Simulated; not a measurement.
# TiGa2: one candidate of a structure search, part 4 of 4

Aim: relax a trial structure of TiGa2 and see where it ends.

DFT PBE, scalar-relativistic, plane waves, PAW.

## (5) Full relaxation

The end of the coarse run is made exact in the group found at a tolerance of 0.06 Å and reduced to its primitive cell.

The input, input.yaml:

```yaml
crystal:
  lattice:
    - [3.7798289823, 0.0, 0.0]
    - [0.0, 3.7798289823, 0.0]
    - [0.0, 0.0, 6.8953549448]
  atoms:
    - { symbol: Ti, position: [0.5, 0.0, 0.320849993] }
    - { symbol: Ti, position: [0.0, 0.5, 0.679150007] }
    - { symbol: Ga, position: [0.0, 0.0, 0.0] }
    - { symbol: Ga, position: [0.5, 0.5, 0.0] }
    - { symbol: Ga, position: [0.0, 0.5, 0.3031405984] }
    - { symbol: Ga, position: [0.5, 0.0, 0.6968594016] }
basis:
  ecutwfc: 420
kpoints:
  mp_grid: { grid: [10, 10, 6] }
hamiltonian:
  xc: pbe
scf:
  occupations: { method: gaussian, width: 0.1 }
output:
  forces: true
  stress: true
  eigenvalues: true
  write_density: true
  write_potential: true
  elf: true
  volumetric_format: npy
relax:
  adjacent_minimum: "off"
  f_tol: 0.01
  max_steps: 80
  cell: { stress_tol: 0.05 }
```

Started as:

```bash
dft run input.yaml --threads 1 --pin off --max-ram 2560MiB --backend cpu --events-out ev --progress --plain --runs-dir out
```

What it wrote:

```text
Warning: RAYON_NUM_THREADS=1 ignored (pool sized by the plan → 1); use --threads N
Engine: dft, aarch64-unknown-linux-gnu
Pseudopotentials: kind: paw
Pseudopotential: Ti, paw, valence charge 12, recommended cutoff 420 eV (normal), Ti.paw
Pseudopotential: Ga, paw, valence charge 13, recommended cutoff 420 eV (normal), Ga.paw
Functional definition: PBE
  parameter kappa = 0.804
  parameter beta = 0.06672455060314922
  exchange = pbe_x(kappa = kappa, mu = beta*pi^2/3)
  correlation = pbe_c(beta = beta)
Crystal: 6 atoms, lattice volume = 98.515 Å³
Basis set: ecut = 420 eV, 1927 PW (Γ), exchange–correlation on 54×54×96 points (8 copies of the dense FFT grid, shifted against one another)
Bands: 46, of which v1, the nominal top of the filled ones, is band 38 counted from 1 (37 counted from 0)
Symmetry: 16 space group operations
Space group: P4/nmm (ITA 129), of the structure as read, at distance tolerance 4.6e-5 Å
k-points: 84 of 600
Non-local potential: Ti, projectors of the file, l = 0: 3, l = 1: 2, l = 2: 3, l = 3: 1
Non-local potential: Ga, projectors of the file, l = 0: 2, l = 1: 2, l = 2: 3, l = 3: 1
PAW form: soft (Blöchl's): semilocal exchange-correlation on the pseudo side does not see the compensation charge
PAW one-centre angular grid: Ti, 590 points (default); XC on 64 Gauss nodes
PAW one-centre angular grid: Ga, 590 points (default); XC on 64 Gauss nodes
Initial density: superposition of atomic densities (neutral atoms: chi_scale 0, normalization atom), corrected by the library's trained network
Initial wavefunctions: pseudopotential atomic-orbital guess
Functional: x = pbe(κ = 0.804, μ = 0.2195149727645171), c = pbe(β = 0.06672455060314922)
SCF iter   1: F=—  HF=-20133.120774 eV  |F-HF|=—  |Δ(HF+E_count)|=         —  Δρ=2.81e-3  dr2=1.45e-2  ethr=1.77e-3  ⟨swp⟩=5.9  Hψ=15610  notcnv=0
preconditioner: auto → Kerker (q_TF=auto, 2.613 Å⁻¹)  [metal: Δε(μ)=0.018 eV  Ē_g=12.771 eV  σ=0.100 eV  W_gap=0.10  n_scr=36 (ndim 8)  ℏωp=29.0 eV  f_vac=0.000  D(μ)=2.96/eV (n_scr^D=16)]
SCF iter   2: F=—  HF=-20133.119895 eV  |F-HF|=—  |Δ(HF+E_count)|=   8.79e-4  Δρ=1.68e-3  dr2=6.38e-3  ethr=1.91e-5  ⟨swp⟩=1.0  Hψ=4556  notcnv=0
SCF iter   3: F=—  HF=-20133.119387 eV  |F-HF|=—  |Δ(HF+E_count)|=   5.08e-4  Δρ=4.93e-4  dr2=6.59e-4  ethr=8.39e-6  ⟨swp⟩=2.0  Hψ=4325  notcnv=0
SCF iter   4: F=—  HF=-20133.119239 eV  |F-HF|=—  |Δ(HF+E_count)|=   1.48e-4  Δρ=1.95e-4  dr2=1.11e-4  ethr=8.67e-7  ⟨swp⟩=2.0  Hψ=5472  notcnv=0
SCF iter   5: F=—  HF=-20133.119202 eV  |F-HF|=—  |Δ(HF+E_count)|=   3.62e-5  Δρ=9.90e-5  dr2=1.39e-5  ethr=1.46e-7  ⟨swp⟩=2.0  Hψ=5483  notcnv=0
SCF iter   6: F=—  HF=-20133.119213 eV  |F-HF|=—  |Δ(HF+E_count)|=   1.09e-5  Δρ=3.27e-5  dr2=1.61e-6  ethr=1.82e-8  ⟨swp⟩=2.6  Hψ=6273  notcnv=0
SCF iter   7: F=-20133.119213 eV  HF=-20133.119213 eV  |F-HF|=3.26e-8  |Δ(HF+E_count)|=   1.92e-7  Δρ=6.78e-6  dr2=6.40e-8  ethr=1.32e-10  ⟨swp⟩=10.0  Hψ=26011  notcnv=0
SCF 1 converged in 7 iterations: F = -20133.119213 eV  dr2 = 6.40e-8
relax step   1: F+E_penalty+E_count = -20133.11921308 eV  Δ(F+E_penalty+E_count) = +0.000e0 eV  max|allowed force component| = 1.878e-2 eV/Å  Δτ_max = 0.0000 Å  P = +0.128 GPa  Ω = 98.515 Å³  (7 SCF iters, dr2 threshold 1.00e-7 eV, accepted)
Crystal: 6 atoms, lattice volume = 98.701 Å³
Initial density: handed on by an earlier stage of this run
Initial wavefunctions: those handed on with the density
iter 1 solved again at ethr=1.01e-7 eV; its pass at ethr=3.10e-3 eV (dr2=7.64e-5 eV) is discarded
SCF iter   1: F=—  HF=-20133.119546 eV  |F-HF|=—  |Δ(HF+E_count)|=         —  Δρ=3.38e-4  dr2=9.23e-5  ethr=1.01e-7  ⟨swp⟩=2.1  Hψ=16054  notcnv=0
preconditioner: auto → Kerker (q_TF=auto, 2.612 Å⁻¹)  [metal: Δε(μ)=0.018 eV  Ē_g=12.777 eV  σ=0.100 eV  W_gap=0.10  n_scr=36 (ndim 8)  ℏωp=29.0 eV  f_vac=0.000  D(μ)=3.01/eV (n_scr^D=16)]
SCF iter   2: F=—  HF=-20133.119537 eV  |F-HF|=—  |Δ(HF+E_count)|=   8.54e-6  Δρ=1.97e-4  dr2=3.48e-5  ethr=1.01e-7  ⟨swp⟩=1.0  Hψ=3867  notcnv=0
SCF iter   3: F=—  HF=-20133.119531 eV  |F-HF|=—  |Δ(HF+E_count)|=   6.37e-6  Δρ=5.53e-5  dr2=3.05e-6  ethr=4.59e-8  ⟨swp⟩=2.0  Hψ=6163  notcnv=0
SCF iter   4: F=—  HF=-20133.119528 eV  |F-HF|=—  |Δ(HF+E_count)|=   2.21e-6  Δρ=2.26e-5  dr2=7.00e-7  ethr=4.02e-9  ⟨swp⟩=2.0  Hψ=6353  notcnv=0
iter 5 did not close the SCF: its close was put off for the readings that it lacked (scf_convergence_deferred on its scf_iter line)
SCF iter   5: F=-20133.119528 eV  HF=-20133.119528 eV  |F-HF|=7.25e-8  |Δ(HF+E_count)|=   5.12e-8  Δρ=7.32e-6  dr2=9.43e-8  ethr=9.21e-10  ⟨swp⟩=2.0  Hψ=4273  notcnv=0
SCF iter   6: F=-20133.119528 eV  HF=-20133.119528 eV  |F-HF|=3.12e-9  |Δ(HF+E_count)|=   1.17e-8  Δρ=1.49e-6  dr2=3.76e-9  ethr=1.24e-10  ⟨swp⟩=5.3  Hψ=22173  notcnv=0
SCF 2 converged in 6 iterations: F = -20133.119528 eV  dr2 = 3.76e-9
relax step   2: F+E_penalty+E_count = -20133.11952834 eV  Δ(F+E_penalty+E_count) = -3.153e-4 eV  max|allowed force component| = 2.548e-2 eV/Å  Δτ_max = 0.0037 Å  P = -0.047 GPa  Ω = 98.701 Å³  energy of the carried Pulay correction = -5.345e-5 eV  (6 SCF iters, dr2 threshold 3.82e-7 eV, accepted)
Crystal: 6 atoms, lattice volume = 98.713 Å³
Basis set: ecut = 420 eV, 1943 PW (Γ), exchange–correlation on 54×54×96 points (8 copies of the dense FFT grid, shifted against one another)
iter 1 solved again at ethr=5.95e-7 eV; its pass at ethr=3.10e-3 eV (dr2=4.53e-4 eV) is discarded
SCF iter   1: F=—  HF=-20133.119745 eV  |F-HF|=—  |Δ(HF+E_count)|=         —  Δρ=3.49e-4  dr2=4.53e-4  ethr=5.95e-7  ⟨swp⟩=1.1  Hψ=12345  notcnv=0
preconditioner: auto → Kerker (q_TF=auto, 2.612 Å⁻¹)  [metal: Δε(μ)=0.016 eV  Ē_g=12.773 eV  σ=0.100 eV  W_gap=0.09  n_scr=36 (ndim 8)  ℏωp=28.9 eV  f_vac=0.000  D(μ)=3.00/eV (n_scr^D=16)]
SCF iter   2: F=—  HF=-20133.119705 eV  |F-HF|=—  |Δ(HF+E_count)|=   4.03e-5  Δρ=2.20e-4  dr2=2.32e-4  ethr=5.95e-7  ⟨swp⟩=1.0  Hψ=3864  notcnv=0
SCF iter   3: F=—  HF=-20133.119664 eV  |F-HF|=—  |Δ(HF+E_count)|=   4.02e-5  Δρ=6.87e-5  dr2=6.30e-6  ethr=3.06e-7  ⟨swp⟩=2.0  Hψ=4525  notcnv=0
SCF iter   4: F=—  HF=-20133.119659 eV  |F-HF|=—  |Δ(HF+E_count)|=   5.78e-6  Δρ=3.24e-5  dr2=1.10e-6  ethr=8.29e-9  ⟨swp⟩=2.0  Hψ=6357  notcnv=0
SCF iter   5: F=—  HF=-20133.119658 eV  |F-HF|=—  |Δ(HF+E_count)|=   3.55e-7  Δρ=1.13e-5  dr2=2.81e-7  ethr=1.44e-9  ⟨swp⟩=2.0  Hψ=5936  notcnv=0
SCF iter   6: F=-20133.119658 eV  HF=-20133.119658 eV  |F-HF|=6.95e-9  |Δ(HF+E_count)|=   4.61e-8  Δρ=3.35e-6  dr2=1.75e-8  ethr=5.34e-11  ⟨swp⟩=6.0  Hψ=22993  notcnv=0
SCF 3 converged in 6 iterations: F = -20133.119658 eV  dr2 = 1.75e-8
relax step   3: F+E_penalty+E_count = -20133.11965822 eV  Δ(F+E_penalty+E_count) = -1.299e-4 eV  max|allowed force component| = 5.485e-3 eV/Å  Δτ_max = 0.0039 Å  P = -0.034 GPa  Ω = 98.713 Å³  energy of the carried Pulay correction = -5.693e-5 eV  (6 SCF iters, dr2 threshold 4.06e-8 eV, accepted)
Crystal: 6 atoms, lattice volume = 98.688 Å³
iter 1 solved again at ethr=1.75e-8 eV; its pass at ethr=3.10e-3 eV (dr2=1.33e-5 eV) is discarded
SCF iter   1: F=—  HF=-20133.119671 eV  |F-HF|=—  |Δ(HF+E_count)|=         —  Δρ=7.01e-5  dr2=1.36e-5  ethr=1.75e-8  ⟨swp⟩=2.2  Hψ=15701  notcnv=0
preconditioner: auto → Kerker (q_TF=auto, 2.612 Å⁻¹)  [metal: Δε(μ)=0.017 eV  Ē_g=12.773 eV  σ=0.100 eV  W_gap=0.09  n_scr=36 (ndim 8)  ℏωp=29.0 eV  f_vac=0.000  D(μ)=2.98/eV (n_scr^D=16)]
SCF iter   2: F=—  HF=-20133.119674 eV  |F-HF|=—  |Δ(HF+E_count)|=   3.34e-6  Δρ=4.22e-5  dr2=6.60e-6  ethr=1.75e-8  ⟨swp⟩=1.0  Hψ=3866  notcnv=0
SCF iter   3: F=—  HF=-20133.119675 eV  |F-HF|=—  |Δ(HF+E_count)|=   1.03e-6  Δρ=1.14e-5  dr2=3.26e-7  ethr=8.68e-9  ⟨swp⟩=2.0  Hψ=4523  notcnv=0
SCF iter   4: F=—  HF=-20133.119675 eV  |F-HF|=—  |Δ(HF+E_count)|=   9.87e-8  Δρ=7.44e-6  dr2=8.51e-8  ethr=4.29e-10  ⟨swp⟩=2.0  Hψ=6266  notcnv=0
SCF iter   5: F=—  HF=-20133.119675 eV  |F-HF|=—  |Δ(HF+E_count)|=   2.51e-8  Δρ=2.82e-6  dr2=1.06e-8  ethr=1.12e-10  ⟨swp⟩=2.0  Hψ=5580  notcnv=0
SCF iter   6: F=-20133.119675 eV  HF=-20133.119675 eV  |F-HF|=3.60e-10  |Δ(HF+E_count)|=   1.66e-9  Δρ=7.87e-7  dr2=7.28e-10  ethr=8.58e-12  ⟨swp⟩=6.4  Hψ=19569  notcnv=0
SCF 4 converged in 6 iterations: F = -20133.119675 eV  dr2 = 7.28e-10
relax step   4: F+E_penalty+E_count = -20133.11967486 eV  Δ(F+E_penalty+E_count) = -1.664e-5 eV  max|allowed force component| = 1.091e-3 eV/Å  Δτ_max = 0.0007 Å  P = -0.004 GPa  Ω = 98.688 Å³  energy of the carried Pulay correction = -4.986e-5 eV  (6 SCF iters, dr2 threshold 6.52e-9 eV, accepted)
Initial wavefunctions: pseudopotential atomic-orbital guess (no wavefunctions were taken with the density)
iter 1 solved again at ethr=7.96e-9 eV; its pass at ethr=3.10e-3 eV (dr2=6.05e-6 eV) is discarded
SCF iter   1: F=—  HF=-20133.119638 eV  |F-HF|=—  |Δ(HF+E_count)|=         —  Δρ=1.65e-4  dr2=5.57e-7  ethr=7.96e-9  ⟨swp⟩=3.2  Hψ=25877  notcnv=0
SCF iter   2: F=—  HF=-20133.119711 eV  |F-HF|=—  |Δ(HF+E_count)|=   7.25e-5  Δρ=8.39e-5  dr2=1.46e-7  ethr=7.32e-10  ⟨swp⟩=1.2  Hψ=3904  notcnv=0
SCF iter   3: F=—  HF=-20133.119735 eV  |F-HF|=—  |Δ(HF+E_count)|=   2.37e-5  Δρ=1.81e-6  dr2=1.16e-9  ethr=1.92e-10  ⟨swp⟩=1.0  Hψ=3864  notcnv=0
SCF iter   4: F=—  HF=-20133.119735 eV  |F-HF|=—  |Δ(HF+E_count)|=  4.87e-10  Δρ=3.36e-7  dr2=1.07e-10  ethr=1.52e-12  ⟨swp⟩=2.0  Hψ=6424  notcnv=0
iter 5 did not close the SCF: its close was put off for the readings that it lacked (scf_convergence_deferred on its scf_iter line)
SCF iter   5: F=-20133.119735 eV  HF=-20133.119735 eV  |F-HF|=1.09e-11  |Δ(HF+E_count)|=  2.18e-11  Δρ=1.35e-7  dr2=3.33e-11  ethr=1.00e-12  ⟨swp⟩=1.0  Hψ=3864  notcnv=0
iter 6 did not close the SCF: its close was put off for the readings that it lacked (scf_convergence_deferred on its scf_iter line)
SCF iter   6: F=-20133.119735 eV  HF=-20133.119735 eV  |F-HF|=0.00e0  |Δ(HF+E_count)|=  7.28e-12  Δρ=4.79e-8  dr2=5.48e-12  ethr=1.00e-12  ⟨swp⟩=1.0  Hψ=3864  notcnv=0
iter 7 did not close the SCF: its close was put off for the readings that it lacked (scf_convergence_deferred on its scf_iter line)
SCF iter   7: F=-20133.119735 eV  HF=-20133.119735 eV  |F-HF|=3.64e-12  |Δ(HF+E_count)|=  3.64e-12  Δρ=3.04e-8  dr2=9.03e-13  ethr=1.00e-12  ⟨swp⟩=1.0  Hψ=3864  notcnv=0
iter 8 did not close the SCF: its close was put off for the readings that it lacked (scf_convergence_deferred on its scf_iter line)
SCF iter   8: F=-20133.119735 eV  HF=-20133.119735 eV  |F-HF|=1.09e-11  |Δ(HF+E_count)|=  3.64e-12  Δρ=1.02e-8  dr2=1.91e-13  ethr=1.00e-12  ⟨swp⟩=1.0  Hψ=3864  notcnv=0
SCF iter   9: F=-20133.119735 eV  HF=-20133.119735 eV  |F-HF|=0.00e0  |Δ(HF+E_count)|=    0.00e0  Δρ=3.75e-9  dr2=1.43e-14  ethr=1.00e-12  ⟨swp⟩=3.0  Hψ=13763  notcnv=0
SCF 5 converged in 9 iterations: F = -20133.119735 eV  dr2 = 1.43e-14
relax step   5: F+E_penalty+E_count = -20133.11973452 eV  Δ(F+E_penalty+E_count) = -5.966e-5 eV  max|allowed force component| = 1.077e-3 eV/Å  Δτ_max = 0.0000 Å  P = -0.004 GPa  Ω = 98.688 Å³  stress off target by 9.51e-3 GPa  SCF on the basis re-selected at this cell (its energy is not comparable with the rows above)  (9 SCF iters)
basis re-selected at this cell: Δ(F+E_penalty+E_count) = -5.966e-5 eV, ΔP = -0.000 GPa vs the last step (what re-selecting the basis moved, of the pressure what is left beyond the Pulay correction that the steps carried, after the strain that the cell walked since its last selection, with what the two solves' SCF thresholds leave and, on support functions, any second-order correction that the steps lacked; it is no measure of the basis error at this ecutwfc). This SCF's stress stands 9.51e-3 GPa from its target on what of the cell is left free (relax.cell.stress_tol is 5.00e-2 GPa) and its largest allowed force component is 1.08e-3 eV/Å (relax.f_tol is 1.00e-2 eV/Å): within both
SCF converged after 9 iterations
Free energy (F): -20133.119735 eV
Harris-Foulkes:  -20133.119735 eV  (|F-HF|=0.00e0)
Internal energy: -20133.104839 eV  (E = F + TS)
E sigma→0 (E₀):  -20133.112287 eV
Entropy (-TS):   -0.014896 eV (-2.483 meV/atom)
Fermi energy:    12.404148 eV
--- Per-component energies (eV) ---
  E_band       = -349.199770
  E_kinetic    = 1010.156359
  E_local      = -8552.669614  (includes V_loc(G=0)·N_el)
  E_nonlocal   = 1709.031096
  E_hartree    = 3968.229309
  E_xc         = -475.264649
  E_vxc        = -480.948719  (∫ρ·V_xc dr)
  E_paw        = -10041.735813  (= ΣΔE_a)
  E_vpaw       = -1971.227262  (= ΣTr[D̂ρ^β])
  E_aug_tail   = -0.000243  (compensation charges beyond the density's cutoff)
  E_ewald      = -7750.851285
  E_smearing   = -0.014896  (= −TS)
  E_closure    = 0.000000  (closes the sum)
  Σ components = -20133.119735   (vs F -20133.119735, Δ=0.00e0)
--- Forces (eV/Å), atoms counted from 1 ---
  atom   1  Ti    -0.00000000     0.00000000    -0.00061614
  atom   2  Ti     0.00000000    -0.00000000     0.00061614
  atom   3  Ga    -0.00000000    -0.00000000     0.00000000
  atom   4  Ga     0.00000000     0.00000000    -0.00000000
  atom   5  Ga     0.00000000     0.00000000    -0.00107694
  atom   6  Ga    -0.00000000    -0.00000000     0.00107694
  max |Σ_I F_I| component: 4.19e-17 eV/Å
--- Stress (GPa, compression-positive) ---
       -0.009513       0.000000       0.000000
        0.000000      -0.009513      -0.000000
        0.000000      -0.000000       0.006835
  P = ⅓ Tr σ = -0.0041 GPa (-0.041 kbar)
--- Band table (eV; the first three rows and the last of 84) ---
  k-point 0: bands = ["-44.5496", "-44.5451", "-20.8429", "-20.8358", "-20.8358", "-20.8203", "-20.8203", "-20.8101", "-2.9036", "-2.8157", "-2.6852", "-2.6525", "-2.6525", "-2.4283", "-2.4251", "-2.4251", "-2.3316", "-2.2447", "-2.2341", "-2.2134", "-2.2068", "-2.1855", "-2.1749", "-2.1749", "-2.1663", "-2.1315", "-2.1178", "-2.1178", "1.1887", "4.6680", "5.7792", "10.6534", "10.7150", "10.9438", "10.9438", "11.9300", "12.2644", "13.0281", "13.0281", "13.2404", "13.2404", "13.2894", "13.6228", "14.0630", "15.4638", "16.1960"]
  k-point 1: bands = ["-44.5496", "-44.5451", "-20.8426", "-20.8358", "-20.8358", "-20.8203", "-20.8203", "-20.8104", "-2.9036", "-2.8148", "-2.6851", "-2.6537", "-2.6537", "-2.4272", "-2.4245", "-2.4245", "-2.3317", "-2.2441", "-2.2346", "-2.2152", "-2.2049", "-2.1894", "-2.1707", "-2.1707", "-2.1663", "-2.1286", "-2.1211", "-2.1211", "1.2323", "4.2691", "6.2876", "10.4494", "10.7049", "10.9146", "10.9146", "11.7956", "12.3455", "12.9288", "12.9288", "13.2915", "13.4752", "13.4752", "13.6204", "14.1965", "15.5632", "15.9020"]
  k-point 2: bands = ["-44.5496", "-44.5451", "-20.8420", "-20.8358", "-20.8358", "-20.8203", "-20.8203", "-20.8111", "-2.9035", "-2.8130", "-2.6847", "-2.6560", "-2.6560", "-2.4251", "-2.4235", "-2.4235", "-2.3319", "-2.2429", "-2.2357", "-2.2177", "-2.2025", "-2.1964", "-2.1662", "-2.1599", "-2.1599", "-2.1303", "-2.1303", "-2.1235", "1.3309", "3.7688", "7.0879", "9.8518", "10.8485", "10.8600", "10.8600", "11.5109", "12.5479", "12.8484", "12.8484", "13.2955", "13.6155", "13.9094", "13.9094", "14.4444", "15.3546", "15.3546"]
  k-point 83: bands = ["-44.5446", "-44.5446", "-20.8639", "-20.8639", "-20.8422", "-20.8422", "-20.8213", "-20.8213", "-2.7407", "-2.7407", "-2.6805", "-2.6805", "-2.5064", "-2.5064", "-2.4091", "-2.4091", "-2.3860", "-2.3860", "-2.2297", "-2.2297", "-2.2159", "-2.2159", "-2.2095", "-2.2095", "-2.1301", "-2.1301", "-2.0996", "-2.0996", "5.9237", "5.9237", "6.4735", "6.4735", "8.6081", "8.6081", "9.4630", "9.4630", "11.4154", "11.4154", "13.9576", "13.9576", "14.1392", "14.1392", "14.5351", "14.5351", "14.6289", "14.6289"]
--- Relaxed structure (4 steps of the walk, 4 accepted, 1 SCFs on fresh bases) ---
  F+E_penalty+E_count = -20133.11973452 eV   max|allowed force component| = 1.077e-3 eV/Å   (the final SCF, on the basis selected at the relaxed cell)
  cell:  # Å, volume = 98.6881 Å³
    - [3.7774903886988027, 1.0343836407233447e-34, 3.324804559467894e-34]
    - [1.0343836407233447e-34, 3.7774903886988027, -5.5167127505245055e-34]
    - [5.346428835351359e-34, -1.0063866043014323e-33, 6.916050914767358]
  atoms:
    - { symbol: Ti, position: [0.5, 0.0, 0.32030822341672244] }
    - { symbol: Ti, position: [3.4797865682265173e-34, 0.5, 0.6796917765832773] }
    - { symbol: Ga, position: [-1.1280612205825639e-33, 1.448908652612274e-70, -3.930915018751633e-21] }
    - { symbol: Ga, position: [0.5, 0.5, -3.93091501875171e-21] }
    - { symbol: Ga, position: [7.95010151516842e-34, 0.5, 0.3042465998105158] }
    - { symbol: Ga, position: [0.5, -4.276423536147513e-50, 0.6957534001894841] }
```

Wall time 2.2 min (1 thread of Arm Neoverse V1, shared host); peak memory 0.57 GiB.

Relaxation path:

| step | energy from step 1 (eV/cell) | largest force component (eV/Å) | pressure (GPa) | volume (Å³) |
| --- | --- | --- | --- | --- |
| 1 | 0.0000 | 0.0188 | 0.13 | 98.51 |
| 2 | -0.0003 | 0.0255 | -0.05 | 98.70 |
| 3 | -0.0004 | 0.0055 | -0.03 | 98.71 |
| 4 | -0.0005 | 0.0011 | 0.00 | 98.69 |
| 5 | -0.0005 | 0.0011 | 0.00 | 98.69 |

Step 1 is the start. Step 5 repeats the geometry before it on a plane-wave basis chosen anew for that cell, so its energy need not be comparable with the rows above.

|  | before | after | change |
| --- | --- | --- | --- |
| a (Å) | 3.780 | 3.777 | -0.1 % |
| b (Å) | 3.780 | 3.777 | -0.1 % |
| c (Å) | 6.895 | 6.916 | +0.3 % |
| volume (Å³/atom) | 16.42 | 16.45 | +0.2 % |
| shortest distance (Å) | 2.593 | 2.597 | +0.1 % |
| space group (0.01 Å) | P4/nmm | P4/nmm | same |

The run keeps the 16 symmetry operations of the start, so it could not have lowered the symmetry.

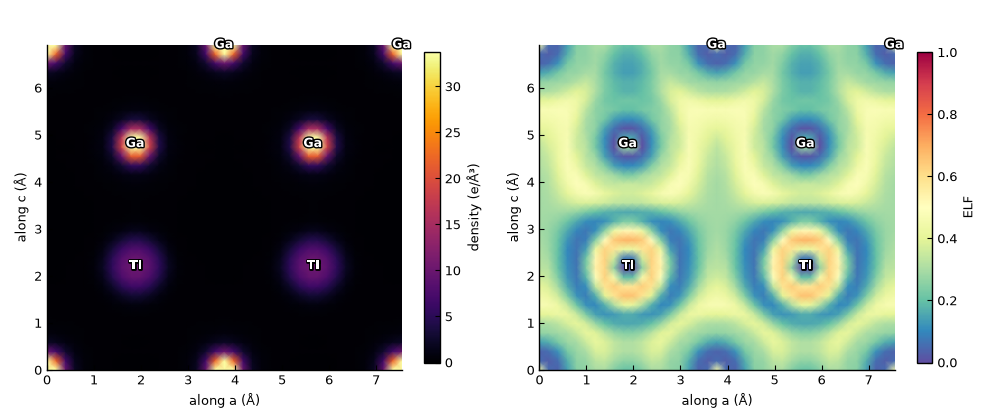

Density (left) and ELF (right) in a lattice plane of the grid's cell (edges 3.78 and 6.92 Å, at 0.000 of the third edge), which holds Ti and Ga. Only atoms in the plane are labelled; the density scale stops at 33.71 e/Å³. Both are smooth fields of the valence electrons: close to the nuclei they are not physical.

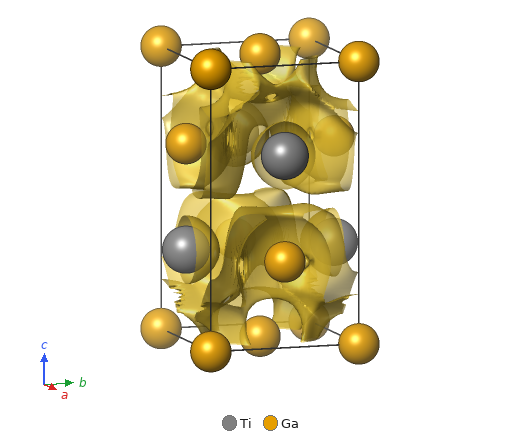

Surface of ELF = 0.41, drawn in one cell.

Maxima of ELF outside the ion cores: 0.51 beside Ga, off the lines to its neighbours, 1.4 Å from Ga; 0.47 between the atoms, 1.5 Å from Ga.

## (6) What came out

This closing draws on all 4 parts. Changes of volume or cell count from the first structure of part 1.

| quantity | value |
| --- | --- |
| symmetry at the end (tolerance 0.05 Å) | space group P4/nmm (No. 129) |
| conventional cell | a = 3.777 Å, b = 3.777 Å, c = 6.916 Å, α = 90.00°, β = 90.00°, γ = 90.00° |
| volume | 16.45 Å³/atom |
| energy over the elements | -0.28 eV/atom |
| gap on the mesh | none (metal) |

In words: The space group P4/nmm (No. 129) is kept, and the volume per atom shrinks by 24.9 % from the first guess. It lies below the elements, which doesn't yet make it stable: competing phases were not computed in this session. No finished test with a distortion of lower symmetry is shown, so the end may be a saddle point. Other magnetic orders were not searched.
